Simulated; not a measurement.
# Magnetic order in a calculation of CrI₂

CrI₂ (space group Cmc2₁, No. 36). Collinear spins, PBEsol+U. Red arrows stand for moments up, blue ones for moments down; the arrows' direction in space is only a way to draw them. Other atoms are drawn small. Thin lines mark a cell that repeats in the calculation.

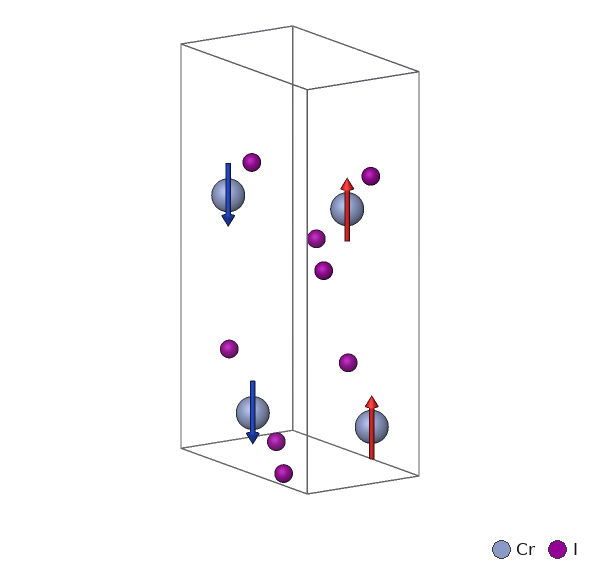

The Cr atoms carry 3.75 μB each, as the program attributes them to the atoms. Counted once each, as many moments point up as down, so the order is antiferromagnetic. Seen from any one Cr atom, both Cr at 3.95 Å are antiparallel; of the 4 Cr at 4.48 Å, 2 are parallel and 2 antiparallel. One run doesn't tell whether another order has a lower energy.

Cost of the run (SCF, PBEsol+U, spin-polarised, CrI2, 12 atoms, k-mesh 10×5×2, cutoff 420 eV): 2 min of wall time on 4 threads of Arm Neoverse V1, shared host.
